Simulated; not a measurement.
**Tetramethylammonium (C₄H₁₂N+): single points with varied inputs**

Aim: run tetramethylammonium (C₄H₁₂N+) under a spread of inputs, and see what each costs and gives.

The runs use an electronic-structure code, Gaussian basis; the settings change from run to run.

## (1) The geometry

The geometry comes from an earlier relaxation with PBE0-D4 in a triple-zeta def2 set; it is a stationary point, not always the lowest conformer.

SMILES `C[N+](C)(C)C`, 17 atoms, charge 1, spin multiplicity 1.

Atoms are counted from 1 here; the program's logs count them from 0.

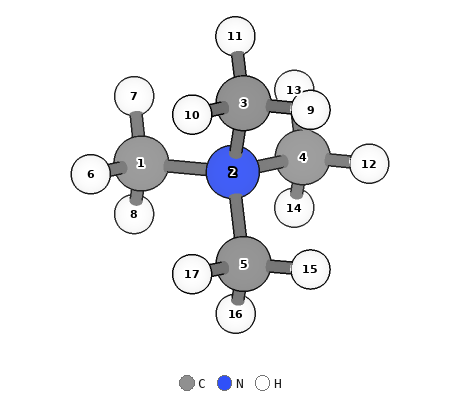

The structure; carbon grey, nitrogen blue, hydrogen white; atoms are numbered from 1 in the order of the file.

## (2) r2SCANh/pcseg-2

This run has atoms shaken by 0.03 Å, density fitting with def2-universal-jkfit, relativity set to scalar.

The input, in.yaml:

```yaml
crystal:
  periodic: [false, false, false]
  atoms:
    - {symbol: C, position_ang: [-0.178922, 0.519621, -1.327887]}
    - {symbol: N, position_ang: [0.010249, -0.025136, -0.004418]}
    - {symbol: C, position_ang: [1.346412, 0.445199, 0.518357]}
    - {symbol: C, position_ang: [-0.040131, -1.467492, -0.028620]}
    - {symbol: C, position_ang: [-0.987170, 0.545031, 0.931207]}
    - {symbol: H, position_ang: [-0.176889, 1.649146, -1.299446]}
    - {symbol: H, position_ang: [0.527189, 0.224216, -2.103050]}
    - {symbol: H, position_ang: [-1.254998, 0.285640, -1.695458]}
    - {symbol: H, position_ang: [1.615586, 0.022823, 1.396658]}
    - {symbol: H, position_ang: [1.375866, 1.483898, 0.498205]}
    - {symbol: H, position_ang: [2.099019, 0.061353, -0.184542]}
    - {symbol: H, position_ang: [0.132011, -1.914922, 0.976112]}
    - {symbol: H, position_ang: [0.656510, -1.815871, -0.737108]}
    - {symbol: H, position_ang: [-1.044575, -1.803485, -0.374398]}
    - {symbol: H, position_ang: [-0.801757, 0.131281, 1.947600]}
    - {symbol: H, position_ang: [-2.060901, 0.237334, 0.522086]}
    - {symbol: H, position_ang: [-0.935633, 1.581269, 0.960757]}
basis:
  gaussian: {orbitals: pcseg-2, fitting: {mean_field: def2-universal-jkfit}}
total_charge: 1
hamiltonian: {xc: {name: r2SCANh}, pseudopotentials: {relativity: scalar}}
```

The run is started by

```bash
> dft run in.yaml --threads 4 --pin off --events-out ev --progress --plain --max-ram 11315MiB
```

The program printed:

```text
Functional definition: r2SCANh
  name "r2SCANh"
  cite "Bursch, Neugebauer, Ehlert & Grimme, J. Chem. Phys. 156, 134105 (2022) doi:10.1063/5.0086040"
  cite "Furness, Kaplan, Ning, Perdew & Sun, J. Phys. Chem. Lett. 11, 8208 (2020) doi:10.1021/acs.jpclett.0c02405"
  cite "Furness, Kaplan, Ning, Perdew & Sun, J. Phys. Chem. Lett. 11, 9248 (2020) doi:10.1021/acs.jpclett.0c03077"
  parent r2scan
  parameter a = 0.1
  parameter k0 = 0.174
  parameter k1 = 0.065
  parameter a1 = 4.9479
  exchange = (1 - a)*r2scan_x(k0 = k0, k1 = k1, a1 = a1) + a*exact_x
  correlation = r2scan_c
593 factors; integrals over basis functions are off by at most 1.1e0 eV
mean field evaluation 1: about -5808.2895 eV, gradient 9.0e1 eV
mean field evaluation 2: about -5796.9476 eV, gradient 1.1e2 eV
mean field evaluation 4: about -5827.2281 eV, gradient 6.7e0 eV
mean field evaluation 8: about -5827.3110 eV, gradient 1.1e-1 eV
mean field -5827.31100873 eV, -214.1497296777 hartree, gradient 5.0e-5 eV, S^2 0.000000; 0 other end points of the search recorded, 0 dependent functions left out
reference -5827.31102337 eV, -214.1497302154 hartree; 21, 21 occupied and 297, 297 virtual orbitals, 593 factors
Total energy: -5827.31102337 eV, -214.1497302154 hartree
Relativity: scalar
```

Run time: 1.9 s. Hardware: 4 threads of AMD EPYC 9R45, shared host.

## (3) B2GP-PLYP/def2-TZVPP

This run has multiplicity 3, atoms shaken by 0.15 Å, density fitting with cc-pVTZ-jkfit, a point charge of 0.50 e beside it.

The input, in.yaml:

```yaml
crystal:
  periodic: [false, false, false]
  atoms:
    - {symbol: C, position_ang: [-0.052587, 0.364700, -1.338034]}
    - {symbol: N, position_ang: [-0.139621, 0.069903, 0.091839]}
    - {symbol: C, position_ang: [1.509982, 0.009836, 0.468321]}
    - {symbol: C, position_ang: [-0.072175, -1.042081, 0.022787]}
    - {symbol: C, position_ang: [-1.195639, 0.416280, 0.897123]}
    - {symbol: H, position_ang: [-0.368378, 1.424357, -1.484621]}
    - {symbol: H, position_ang: [0.473297, 0.138080, -2.150871]}
    - {symbol: H, position_ang: [-1.215618, 0.224602, -1.785600]}
    - {symbol: H, position_ang: [1.625404, 0.137999, 1.478497]}
    - {symbol: H, position_ang: [1.547483, 1.479484, 0.745987]}
    - {symbol: H, position_ang: [2.166295, -0.327574, -0.521180]}
    - {symbol: H, position_ang: [0.131184, -2.106939, 0.660554]}
    - {symbol: H, position_ang: [0.500656, -1.859187, -0.600398]}
    - {symbol: H, position_ang: [-0.885784, -1.575038, -0.588468]}
    - {symbol: H, position_ang: [-0.990860, 0.131619, 1.810066]}
    - {symbol: H, position_ang: [-2.109057, 0.247638, 0.578512]}
    - {symbol: H, position_ang: [-0.884512, 1.714557, 0.815517]}
basis:
  gaussian: {orbitals: def2-TZVPP, fitting: {mean_field: cc-pVTZ-jkfit}, point_charges: [{charge: 0.50, position_ang: [7.032, 0.379, 0.254]}]}
total_charge: 1
magnetization: {spin_polarized: true, initial_magnetization: 2}
hamiltonian: {xc: {name: B2GP-PLYP}}
```

The command is unchanged.

The program printed, cut to the lines that bear on the results:

```text
Functional definition: B2GP-PLYP
  name "B2GP-PLYP"
  cite "Karton, Tarnopolsky, Lamère, Schatz & Martin, J. Phys. Chem. A 112, 12868 (2008) doi:10.1021/jp801805p"
  cite "Becke, Phys. Rev. A 38, 3098 (1988) doi:10.1103/PhysRevA.38.3098"
  cite "Lee, Yang & Parr, Phys. Rev. B 37, 785 (1988) doi:10.1103/PhysRevB.37.785"
[...]
755 factors; integrals over basis functions are off by at most 7.4e-1 eV
[...]
mean field -5791.21328551 eV, -212.8231628171 hartree, gradient 5.9e-6 eV, S^2 2.023642; 2 other end points of the search recorded, 0 dependent functions left out
5 core orbitals not correlated: weight in the atoms' cores, before any rotation towards them, 1.000 or more for the frozen orbitals, at most 0.000 for the correlated occupied ones
reference -5791.21342058 eV, -212.8231677809 hartree; 17, 15 occupied and 301, 303 virtual orbitals, 755 factors
second order -29.98870011 eV of doubles, -0.00000000 eV of singles
Total energy: -5802.00935262 eV, -213.2199109656 hartree
```

It took 7 s on 4 threads of AMD EPYC 9R45, shared host; peak memory 0.85 GiB.

⟨S²⟩ 2.024.

## (4) r2SCAN0/def2-mTZVPP

This run has coordinates scaled by 1.25, a grid of angular degree 11.

The input, in.yaml:

```yaml
crystal:
  periodic: [false, false, false]
  atoms:
    - {symbol: C, position_ang: [-0.292544, 0.692256, -1.703492]}
    - {symbol: N, position_ang: [-0.000004, -0.000001, 0.000007]}
    - {symbol: C, position_ang: [1.687832, 0.511934, 0.596532]}
    - {symbol: C, position_ang: [-0.099904, -1.858279, -0.059655]}
    - {symbol: C, position_ang: [-1.295373, 0.654086, 1.166604]}
    - {symbol: H, position_ang: [-0.214505, 2.049678, -1.647725]}
    - {symbol: H, position_ang: [0.657911, 0.205471, -2.546977]}
    - {symbol: H, position_ang: [-1.529095, 0.313961, -2.127317]}
    - {symbol: H, position_ang: [1.890932, -0.001531, 1.840279]}
    - {symbol: H, position_ang: [1.747856, 1.870774, 0.638249]}
    - {symbol: H, position_ang: [2.625127, 0.030661, -0.264665]}
    - {symbol: H, position_ang: [0.113052, -2.352125, 1.190366]}
    - {symbol: H, position_ang: [0.852215, -2.324371, -0.912897]}
    - {symbol: H, position_ang: [-1.336054, -2.219983, -0.498858]}
    - {symbol: H, position_ang: [-1.070117, 0.143268, 2.407619]}
    - {symbol: H, position_ang: [-2.523374, 0.272150, 0.721720]}
    - {symbol: H, position_ang: [-1.213929, 2.012038, 1.200210]}
basis:
  gaussian: {orbitals: def2-mTZVPP, final_grid: {core_spheres: 5, valence_spheres: 4, degree: 11}}
total_charge: 1
hamiltonian: {xc: {name: r2SCAN0}}
output: {forces: true}
```

Launched as before.

The program printed, cut to the lines that bear on the results:

```text
Functional definition: r2SCAN0
  name "r2SCAN0"
  cite "Bursch, Neugebauer, Ehlert & Grimme, J. Chem. Phys. 156, 134105 (2022) doi:10.1063/5.0086040"
  cite "Furness, Kaplan, Ning, Perdew & Sun, J. Phys. Chem. Lett. 11, 8208 (2020) doi:10.1021/acs.jpclett.0c02405"
  cite "Furness, Kaplan, Ning, Perdew & Sun, J. Phys. Chem. Lett. 11, 9248 (2020) doi:10.1021/acs.jpclett.0c03077"
  parent r2scan
[...]
1518 factors; integrals over basis functions are off by at most 7.4e-4 eV
[...]
mean field -5810.08402408 eV, -213.5166496686 hartree, gradient 5.6e-5 eV, S^2 0.000000; 0 other end points of the search recorded, 0 dependent functions left out
[...]
reference -5810.08403576 eV, -213.5166500978 hartree; 21, 21 occupied and 139, 139 virtual orbitals, 1518 factors
Total energy: -5810.08403576 eV, -213.5166500978 hartree
[...]
Atom 7 at    -1.529095     0.313961    -2.127317 Å, force     4.335326     1.166461     1.811065 eV/Å
Atom 8 at     1.890932    -0.001531     1.840279 Å, force    -1.045566     1.672157    -4.421128 eV/Å
Atom 9 at     1.747856     1.870774     0.638249 Å, force    -0.550092    -4.802293    -0.266383 eV/Å
Atom 10 at     2.625127     0.030661    -0.264665 Å, force    -3.583658     1.559146     2.856965 eV/Å
Atom 11 at     0.113052    -2.352125     1.190366 Å, force    -0.715099     2.085015    -4.310086 eV/Å
Atom 12 at     0.852215    -2.324371    -0.912897 Å, force    -3.272300     1.989237     2.961529 eV/Å
Atom 13 at    -1.336054    -2.219983    -0.498858 Å, force     4.294055     1.628154     1.531575 eV/Å
Atom 14 at    -1.070117     0.143268     2.407619 Å, force    -0.516116     1.632632    -4.528094 eV/Å
Atom 15 at    -2.523374     0.272150     0.721720 Å, force     4.509048     1.188324     1.300685 eV/Å
Atom 16 at    -1.213929     2.012038     1.200210 Å, force    -0.017778    -4.828136    -0.352670 eV/Å
Dipole moment:    -0.000006    -0.000002     0.000005 e Å
```

It took 1.1 s on 4 threads of AMD EPYC 9R45, shared host.

Largest force 4.841 eV/Å.

## (5) B2GP-PLYP/def2-SVP

Options: density fitting with cc-pVTZ-jkfit, relativity set to scalar.

The input, in.yaml:

```yaml
crystal:
  periodic: [false, false, false]
  atoms:
    - {symbol: C, position_ang: [-0.234035, 0.553805, -1.362793]}
    - {symbol: N, position_ang: [-0.000003, -0.000001, 0.000005]}
    - {symbol: C, position_ang: [1.350265, 0.409547, 0.477226]}
    - {symbol: C, position_ang: [-0.079923, -1.486623, -0.047724]}
    - {symbol: C, position_ang: [-1.036298, 0.523269, 0.933283]}
    - {symbol: H, position_ang: [-0.171604, 1.639742, -1.318180]}
    - {symbol: H, position_ang: [0.526329, 0.164377, -2.037582]}
    - {symbol: H, position_ang: [-1.223276, 0.251169, -1.701854]}
    - {symbol: H, position_ang: [1.512746, -0.001225, 1.472223]}
    - {symbol: H, position_ang: [1.398285, 1.496619, 0.510599]}
    - {symbol: H, position_ang: [2.100101, 0.024529, -0.211732]}
    - {symbol: H, position_ang: [0.090441, -1.881700, 0.952293]}
    - {symbol: H, position_ang: [0.681772, -1.859496, -0.730318]}
    - {symbol: H, position_ang: [-1.068843, -1.775987, -0.399086]}
    - {symbol: H, position_ang: [-0.856093, 0.114614, 1.926095]}
    - {symbol: H, position_ang: [-2.018699, 0.217720, 0.577376]}
    - {symbol: H, position_ang: [-0.971143, 1.609630, 0.960168]}
basis:
  gaussian: {orbitals: def2-SVP, fitting: {mean_field: cc-pVTZ-jkfit}}
total_charge: 1
hamiltonian: {xc: {name: B2GP-PLYP}, pseudopotentials: {relativity: scalar}}
output: {forces: true}
```

Launched as before.

The program printed, cut to the lines that bear on the results:

```text
Functional definition: B2GP-PLYP
  name "B2GP-PLYP"
  cite "Karton, Tarnopolsky, Lamère, Schatz & Martin, J. Phys. Chem. A 112, 12868 (2008) doi:10.1021/jp801805p"
  cite "Becke, Phys. Rev. A 38, 3098 (1988) doi:10.1103/PhysRevA.38.3098"
  cite "Lee, Yang & Parr, Phys. Rev. B 37, 785 (1988) doi:10.1103/PhysRevB.37.785"
[...]
755 factors; integrals over basis functions are off by at most 1.1e-1 eV
[...]
mean field -5808.57263747 eV, -213.4611072349 hartree, gradient 5.3e-7 eV, S^2 0.000000; 0 other end points of the search recorded, 0 dependent functions left out
5 core orbitals not correlated: weight in the atoms' cores, before any rotation towards them, 1.000 or more for the frozen orbitals, at most 0.000 for the correlated occupied ones
reference -5808.57276214 eV, -213.4611118167 hartree; 16, 16 occupied and 109, 109 virtual orbitals, 755 factors
[...]
Atom 7 at    -1.223276     0.251169    -1.701854 Å, force    -0.157599    -0.045887    -0.059510 eV/Å
Atom 8 at     1.512746    -0.001225     1.472223 Å, force     0.031203    -0.063167     0.159703 eV/Å
Atom 9 at     1.398285     1.496619     0.510599 Å, force     0.013338     0.174003     0.007063 eV/Å
Atom 10 at     2.100101     0.024529    -0.211732 Å, force     0.124278    -0.059507    -0.107046 eV/Å
Atom 11 at     0.090441    -1.881700     0.952293 Å, force     0.026876    -0.068799     0.158301 eV/Å
Atom 12 at     0.681772    -1.859496    -0.730318 Å, force     0.120283    -0.065076    -0.108531 eV/Å
Atom 13 at    -1.068843    -1.775987    -0.399086 Å, force    -0.157119    -0.052030    -0.055685 eV/Å
Atom 14 at    -0.856093     0.114614     1.926095 Å, force     0.024217    -0.062730     0.161172 eV/Å
Atom 15 at    -2.018699     0.217720     0.577376 Å, force    -0.160019    -0.046250    -0.052736 eV/Å
Atom 16 at    -0.971143     1.609630     0.960168 Å, force     0.006283     0.174312     0.008086 eV/Å
Dipole moment:    -0.000004    -0.000001     0.000004 e Å
```

Wall time 1.7 s (4 threads of AMD EPYC 9R45, shared host).

Largest force 0.175 eV/Å.

## (6) BHLYP/6-31G*

Options: unrestricted orbitals.

Changes to in.yaml since step 5:

```diff
@@ -21,5 +21,5 @@
 basis:
-  gaussian: {orbitals: def2-SVP, fitting: {mean_field: cc-pVTZ-jkfit}}
+  gaussian: {orbitals: "6-31G*"}
 total_charge: 1
-hamiltonian: {xc: {name: B2GP-PLYP}, pseudopotentials: {relativity: scalar}}
-output: {forces: true}
+magnetization: {spin_polarized: true, initial_magnetization: 0}
+hamiltonian: {xc: {name: BHLYP}}
```

The command is unchanged.

The program printed:

```text
Functional definition: BHLYP
  name "BHLYP"
  cite "Becke, J. Chem. Phys. 98, 1372 (1993) doi:10.1063/1.464304"
  cite "Becke, Phys. Rev. A 38, 3098 (1988) doi:10.1103/PhysRevA.38.3098"
  cite "Lee, Yang & Parr, Phys. Rev. B 37, 785 (1988) doi:10.1103/PhysRevB.37.785"
  parameter a = 0.5
  exchange = (1 - a)*b88_x + a*exact_x
  correlation = lyp_c
1099 factors; integrals over basis functions are off by at most 5.9e-4 eV
mean field evaluation 1: about -5817.1603 eV, gradient 3.8e1 eV
mean field evaluation 2: about -5819.6201 eV, gradient 3.0e1 eV
mean field evaluation 4: about -5823.7859 eV, gradient 1.5e0 eV
mean field evaluation 8: about -5823.7760 eV, gradient 8.8e-3 eV
mean field -5823.77601421 eV, -214.0198210251 hartree, gradient 6.2e-5 eV, S^2 0.000000; 0 other end points of the search recorded, 0 dependent functions left out
reference -5823.77614551 eV, -214.0198258503 hartree; 21, 21 occupied and 78, 78 virtual orbitals, 1099 factors
Total energy: -5823.77614551 eV, -214.0198258503 hartree
```

Wall time 0.7 s (4 threads of AMD EPYC 9R45, shared host).

⟨S²⟩ 0.000.

## (7) RPBE/ANO-RCC-VTZP

Set apart from the defaults: D3(BJ) with three-body dispersion.

Changes to in.yaml since step 6:

```diff
@@ -21,5 +21,4 @@
 basis:
-  gaussian: {orbitals: "6-31G*"}
+  gaussian: {orbitals: ANO-RCC-VTZP}
 total_charge: 1
-magnetization: {spin_polarized: true, initial_magnetization: 0}
-hamiltonian: {xc: {name: BHLYP}}
+hamiltonian: {xc: {name: RPBE}, dispersion: d3bjatm}
```

The command is unchanged.

The program printed:

```text
Functional definition: RPBE
  name "RPBE"
  cite "Hammer, Hansen & Nørskov, Phys. Rev. B 59, 7413 (1999) doi:10.1103/PhysRevB.59.7413"
  cite "Perdew, Burke & Ernzerhof, Phys. Rev. Lett. 77, 3865 (1996) doi:10.1103/PhysRevLett.77.3865"
  parameter kappa = 0.804
  parameter beta = 0.06672455060314922
  exchange = rpbe_x(kappa = kappa, mu = beta*pi^2/3)
  correlation = pbe_c(beta = beta)
1797 factors; their error is unknown
mean field evaluation 1: about -5810.4060 eV, gradient 9.7e1 eV
mean field evaluation 2: about -5777.9383 eV, gradient 1.5e2 eV
mean field evaluation 4: about -5832.1275 eV, gradient 1.4e1 eV
mean field evaluation 8: about -5832.4872 eV, gradient 2.2e-2 eV
mean field evaluation 16: about -5832.4358 eV, gradient 1.6e-5 eV
mean field -5832.43582775 eV, -214.3380633030 hartree, gradient 1.6e-5 eV, S^2 0.000000; 0 other end points of the search recorded, 0 dependent functions left out
reference -5832.43586919 eV, -214.3380648256 hartree; 21, 21 occupied and 297, 297 virtual orbitals, 1797 factors
Total energy: -5834.07489974 eV, -214.3982980875 hartree
Relativity: scalar
```

It took 2.5 s on 4 threads of AMD EPYC 9R45, shared host.

## (8) PBE0-DH/6-31G

This run has atoms shaken by 0.03 Å.

The input, in.yaml:

```yaml
crystal:
  periodic: [false, false, false]
  atoms:
    - {symbol: C, position_ang: [-0.260751, 0.599921, -1.355310]}
    - {symbol: N, position_ang: [-0.010373, 0.022423, 0.013283]}
    - {symbol: C, position_ang: [1.365454, 0.420879, 0.461902]}
    - {symbol: C, position_ang: [-0.109559, -1.514265, -0.078601]}
    - {symbol: C, position_ang: [-1.071515, 0.476719, 0.948986]}
    - {symbol: H, position_ang: [-0.210517, 1.635459, -1.346187]}
    - {symbol: H, position_ang: [0.483553, 0.167885, -2.012871]}
    - {symbol: H, position_ang: [-1.180045, 0.198563, -1.735922]}
    - {symbol: H, position_ang: [1.509327, 0.021354, 1.477397]}
    - {symbol: H, position_ang: [1.385464, 1.464560, 0.510906]}
    - {symbol: H, position_ang: [2.120021, 0.008034, -0.194510]}
    - {symbol: H, position_ang: [0.050005, -1.868203, 0.916293]}
    - {symbol: H, position_ang: [0.691791, -1.910695, -0.722818]}
    - {symbol: H, position_ang: [-1.051752, -1.778892, -0.350261]}
    - {symbol: H, position_ang: [-0.889112, 0.137596, 1.880259]}
    - {symbol: H, position_ang: [-2.076405, 0.232668, 0.524482]}
    - {symbol: H, position_ang: [-0.947122, 1.593599, 0.938853]}
basis:
  gaussian: {orbitals: 6-31G}
total_charge: 1
hamiltonian: {xc: {name: PBE0-DH}}
```

Launched as before.

The program printed, cut to the lines that bear on the results:

```text
Functional definition: PBE0-DH
  name "PBE0-DH"
  cite "Brémond & Adamo, J. Chem. Phys. 135, 024106 (2011) doi:10.1063/1.3604569"
  cite "Perdew, Burke & Ernzerhof, Phys. Rev. Lett. 77, 3865 (1996) doi:10.1103/PhysRevLett.77.3865"
[...]
1024 factors; integrals over basis functions are off by at most 1.7e-4 eV
[...]
mean field -5814.64370912 eV, -213.6842150029 hartree, gradient 3.9e-6 eV, S^2 0.000000; 0 other end points of the search recorded, 0 dependent functions left out
5 core orbitals not correlated: weight in the atoms' cores, before any rotation towards them, 1.000 or more for the frozen orbitals, at most 0.000 for the correlated occupied ones
reference -5814.64372127 eV, -213.6842154496 hartree; 16, 16 occupied and 48, 48 virtual orbitals, 1024 factors
second order -16.15823130 eV of doubles, -0.00000000 eV of singles
Total energy: -5816.66350018 eV, -213.7584409556 hartree
```

It took 0.65 s on 4 threads of AMD EPYC 9R45, shared host.

## (9) r2SCANh/def2-mTZVPP

This run has D3(BJ) dispersion, high accuracy.

The input, in.yaml:

```yaml
crystal:
  periodic: [false, false, false]
  atoms:
    - {symbol: C, position_ang: [-0.234035, 0.553805, -1.362793]}
    - {symbol: N, position_ang: [-0.000003, -0.000001, 0.000005]}
    - {symbol: C, position_ang: [1.350265, 0.409547, 0.477226]}
    - {symbol: C, position_ang: [-0.079923, -1.486623, -0.047724]}
    - {symbol: C, position_ang: [-1.036298, 0.523269, 0.933283]}
    - {symbol: H, position_ang: [-0.171604, 1.639742, -1.318180]}
    - {symbol: H, position_ang: [0.526329, 0.164377, -2.037582]}
    - {symbol: H, position_ang: [-1.223276, 0.251169, -1.701854]}
    - {symbol: H, position_ang: [1.512746, -0.001225, 1.472223]}
    - {symbol: H, position_ang: [1.398285, 1.496619, 0.510599]}
    - {symbol: H, position_ang: [2.100101, 0.024529, -0.211732]}
    - {symbol: H, position_ang: [0.090441, -1.881700, 0.952293]}
    - {symbol: H, position_ang: [0.681772, -1.859496, -0.730318]}
    - {symbol: H, position_ang: [-1.068843, -1.775987, -0.399086]}
    - {symbol: H, position_ang: [-0.856093, 0.114614, 1.926095]}
    - {symbol: H, position_ang: [-2.018699, 0.217720, 0.577376]}
    - {symbol: H, position_ang: [-0.971143, 1.609630, 0.960168]}
basis:
  gaussian: {orbitals: def2-mTZVPP}
total_charge: 1
hamiltonian: {xc: {name: r2SCANh}, dispersion: d3bj}
accuracy: high
```

Same command.

The program printed, cut to the lines that bear on the results:

```text
Warning: the engine holds no damping parameters fitted to this dispersion correction and functional, so the run takes those fitted to r2scanh beside the three-body term, which d3bj leaves out (hamiltonian.dispersion, under Limitations)
Functional definition: r2SCANh
  name "r2SCANh"
  cite "Bursch, Neugebauer, Ehlert & Grimme, J. Chem. Phys. 156, 134105 (2022) doi:10.1063/5.0086040"
  cite "Furness, Kaplan, Ning, Perdew & Sun, J. Phys. Chem. Lett. 11, 8208 (2020) doi:10.1021/acs.jpclett.0c02405"
  cite "Furness, Kaplan, Ning, Perdew & Sun, J. Phys. Chem. Lett. 11, 9248 (2020) doi:10.1021/acs.jpclett.0c03077"
  parent r2scan
[...]
3762 factors; integrals over basis functions are off by at most 5.8e-9 eV
[...]
mean field -5825.44652295 eV, -214.0812110890 hartree, gradient 1.2e-8 eV, S^2 0.000000; 0 other end points of the search recorded, 0 dependent functions left out
reference -5825.44652366 eV, -214.0812111151 hartree; 21, 21 occupied and 139, 139 virtual orbitals, 3762 factors
Total energy: -5825.55521141 eV, -214.0852053163 hartree
```

Run time: 3.9 s. Hardware: 4 threads of AMD EPYC 9R45, shared host; peak memory 0.99 GiB.

## (10) The runs in one table

| level | charge | multiplicity | geometry | functions | energy (eV) | time |
| --- | --- | --- | --- | --- | --- | --- |
| r2SCANh/pcseg-2 | 1 | 1 | shaken | 318 | -5827.311 | 1.9 s |
| B2GP-PLYP/def2-TZVPP | 1 | 3 | shaken, point charge | 323 | -5802.009 | 7 s |
| r2SCAN0/def2-mTZVPP | 1 | 1 | scaled | 160 | -5810.084 | 1.1 s |
| B2GP-PLYP/def2-SVP | 1 | 1 | relaxed | 130 | -5817.060 | 1.7 s |
| BHLYP/6-31G* | 1 | 1 | relaxed | 99 | -5823.776 | 0.7 s |
| RPBE/ANO-RCC-VTZP | 1 | 1 | relaxed | 318 | -5834.075 | 2.5 s |
| PBE0-DH/6-31G | 1 | 1 | shaken | 69 | -5816.664 | 0.65 s |
| r2SCANh/def2-mTZVPP | 1 | 1 | relaxed | 160 | -5825.555 | 3.9 s |

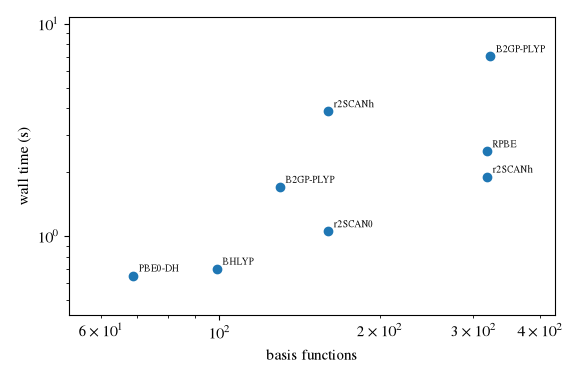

Wall time against the number of basis functions (shared host).

## (11) Results

| quantity | value |
| --- | --- |
| runs | 8 |
| quickest | PBE0-DH/6-31G, 0.65 s |
| slowest | B2GP-PLYP/def2-TZVPP, 7 s |
| spread of total energies, same state and geometry | 17.0 eV |

**Reading.** Run time spans a factor of 11, from PBE0-DH/6-31G to B2GP-PLYP/def2-TZVPP. The jobs differ in tasks and options as well as level. The totals spread over 17 eV; they can't be compared across methods or bases. At the PBE0-D4/def2-TZVP geometry and in the same state, runs without warnings or point charges leave forces up to 0.17 eV/Å (B2GP-PLYP/def2-SVP), against 4.8 eV/Å where the atoms were moved.
